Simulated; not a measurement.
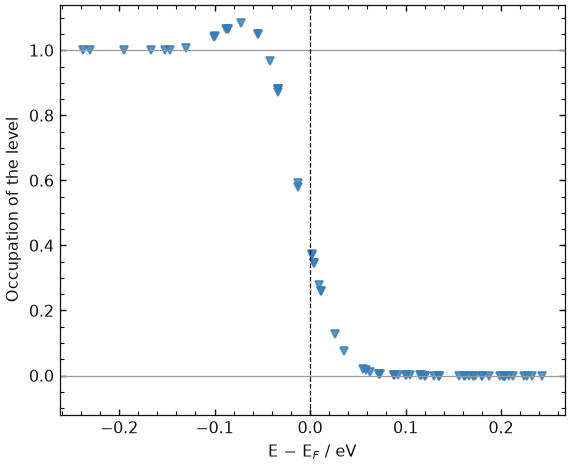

Occupations of the one-electron levels of the k mesh against their energy, from a run on Ca₃Y, space group Pm-3m (No. 221), 4 atoms in the cell, with the program.

**Name the smearing function and its width.**

cold (Marzari-Vanderbilt) smearing with a width of 0.05 eV. The occupations overshoot 1 below the Fermi level (up to 1.08) but never turn negative, and they are not symmetric about it.

Time and hardware: the run behind this (4 atoms in its input) took 9.6 s of wall time on one thread of Arm Neoverse V2. The host was shared with other jobs. The program was a development build.
